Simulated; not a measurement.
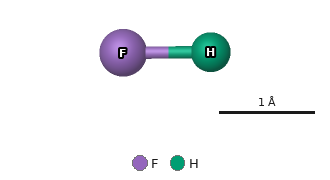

The starting structure (ball-and-stick view, seen on its broad side).

HF: geometry relaxation

- system: HF
- method: RKS PBE0-D4/def2-TZVP

Figures and captions count atoms from 1; the log counts them from 0 in places.

## Input
```yaml
crystal:
  periodic: [false, false, false]
  atoms:
    - {symbol: F, position_ang: [2.410056, -0.866535, -0.482947]}
    - {symbol: H, position_ang: [1.744949, -1.511767, -0.490561]}
basis:
  gaussian: {orbitals: def2-TZVP}
hamiltonian: {xc: pbe0, dispersion: d4}
relax: {f_tol: 0.005, max_steps: 200}
```

Machine: 8 threads of Arm Neoverse N1, 23 GiB of memory available, shared host.

Launched with:
```bash
dft run in.yaml --threads 8 --pin off --events-out ev --progress --plain --max-ram 19148MiB
```

## Log
```
Functional definition: PBE0
  name "PBE0"
  cite "Adamo & Barone, J. Chem. Phys. 110, 6158 (1999) doi:10.1063/1.478522"
  cite "Perdew, Burke & Ernzerhof, Phys. Rev. Lett. 77, 3865 (1996) doi:10.1103/PhysRevLett.77.3865"
  parent pbe
  parameter a = 0.25
  parameter kappa = 0.804
  parameter beta = 0.06672455060314922
  exchange = (1 - a)*pbe_x(kappa = kappa, mu = beta*pi^2/3) + a*exact_x
  correlation = pbe_c(beta = beta)
200 factors; their error is unknown
mean field evaluation 1: about -2730.4207 eV, gradient 3.2e1 eV
mean field evaluation 2: about -2729.1423 eV, gradient 4.6e1 eV
mean field evaluation 4: about -2731.7877 eV, gradient 1.3e-1 eV
mean field evaluation 8: about -2731.8004 eV, gradient 1.2e-2 eV
mean field -2731.80038308 eV, -100.3918123975 hartree, gradient 6.9e-6 eV, S^2 0.000000; 0 other end points of the search recorded, 0 dependent functions left out
the calculation of the forces begins
reference -2731.80039162 eV, -100.3918127111 hartree; 5, 5 occupied and 32, 32 virtual orbitals, 200 factors
relax step   1: F+E_penalty+E_count = -2731.80189855 eV  Δ(F+E_penalty+E_count) = +0.000e0 eV  max|allowed force component| = 2.822e-1 eV/Å  Δτ_max = 0.0000 Å  (21 SCF iters, accepted)
these checks for a lower state are left out or cut short: starts, cluster_reference, orbital_swaps, neighbouring_geometries, increment
200 factors; their error is unknown
mean field evaluation 16: about -2731.7890 eV, gradient 3.3e-4 eV
mean field -2731.80164462 eV, -100.3918587580 hartree, gradient 2.5e-5 eV, S^2 0.000000; 0 other end points of the search recorded, 0 dependent functions left out
the calculation of the forces begins
reference -2731.80165307 eV, -100.3918590688 hartree; 5, 5 occupied and 32, 32 virtual orbitals, 200 factors
relax step   2: F+E_penalty+E_count = -2731.80315835 eV  Δ(F+E_penalty+E_count) = -1.260e-3 eV  max|allowed force component| = 5.841e-2 eV/Å  Δτ_max = 0.0026 Å  (25 SCF iters, accepted)
these checks for a lower state are left out or cut short: starts, cluster_reference, orbital_swaps, neighbouring_geometries, increment
200 factors; their error is unknown
mean field -2731.80169996 eV, -100.3918607918 hartree, gradient 2.5e-5 eV, S^2 0.000000; 0 other end points of the search recorded, 0 dependent functions left out
the calculation of the forces begins
reference -2731.80170840 eV, -100.3918611018 hartree; 5, 5 occupied and 32, 32 virtual orbitals, 200 factors
relax step   3: F+E_penalty+E_count = -2731.80321324 eV  Δ(F+E_penalty+E_count) = -5.489e-5 eV  max|allowed force component| = 1.011e-3 eV/Å  Δτ_max = 0.0007 Å  (25 SCF iters, accepted)
200 factors; their error is unknown
mean field evaluation 32: about -2731.7890 eV, gradient 2.0e-5 eV
```

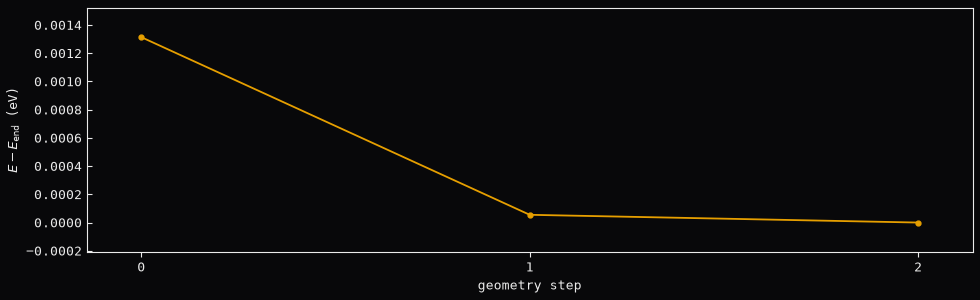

Progress of the relaxation, step by step (the first geometry is step 0 here and step 1 in the log). No atom moves by more than 0.005 Å after the best rigid fit. Among the contacts that change: F1–H2 0.927 → 0.920 Å. The energy falls by 0.001 eV in 2 geometry steps. The largest force component goes from 0.28 to 0.001 eV/Å. (Atoms are counted from 1 in the order of the input.)

```
mean field -2731.80169996 eV, -100.3918607918 hartree, gradient 2.5e-5 eV, S^2 0.000000; 1 other end points of the search recorded, 0 dependent functions left out
the calculation of the forces begins
reference -2731.80170840 eV, -100.3918611018 hartree; 5, 5 occupied and 32, 32 virtual orbitals, 200 factors
Total energy: -2731.80322168 eV, -100.3919167141 hartree
Atom 0 at     2.407667    -0.868853    -0.482974 Å, force     0.001011     0.000980     0.000012 eV/Å
Atom 1 at     1.747338    -1.509449    -0.490534 Å, force    -0.001011    -0.000980    -0.000012 eV/Å
Dipole moment:    -0.287676    -0.279080    -0.003293 e Å
```

## Trajectory as extended XYZ (Å, eV, eV/Å), 3 frames, from step=1 to step=3
```
2
Properties=species:S:1:pos:R:3:forces:R:3 step=1 energy=-2731.80190
F     2.4101   -0.8665   -0.4829   -0.2822  -0.2738  -0.0032
H     1.7449   -1.5118   -0.4906    0.2822   0.2738   0.0032
2
Properties=species:S:1:pos:R:3:forces:R:3 step=2 energy=-2731.80316
F     2.4082   -0.8684   -0.4830   -0.0584  -0.0567  -0.0007
H     1.7468   -1.5099   -0.4905    0.0584   0.0567   0.0007
2
Properties=species:S:1:pos:R:3:forces:R:3 step=3 energy=-2731.80321
F     2.4077   -0.8689   -0.4830    0.0010   0.0010   0.0000
H     1.7473   -1.5094   -0.4905   -0.0010  -0.0010   0.0000
```

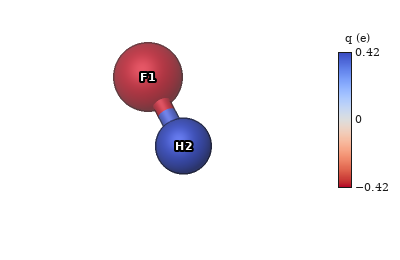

Mulliken charges, as the colour of each atom (ball-and-stick view, seen at an oblique angle; atoms are numbered from 1 in the order of the input; Mulliken charges depend strongly on the basis). By element: F −0.40 and H +0.40 e.

## Key numbers

```csv
quantity,value
outcome,converged
total energy,−2731.8032 eV
mean-field energy,−2731.8017 eV
dispersion energy,−0.0015 eV
SCF solution under orbital rotations,stable
largest force (length of the vector) at the end,0.001 eV/Å
dipole moment,1.93 D
peak memory,0.53 GiB
```
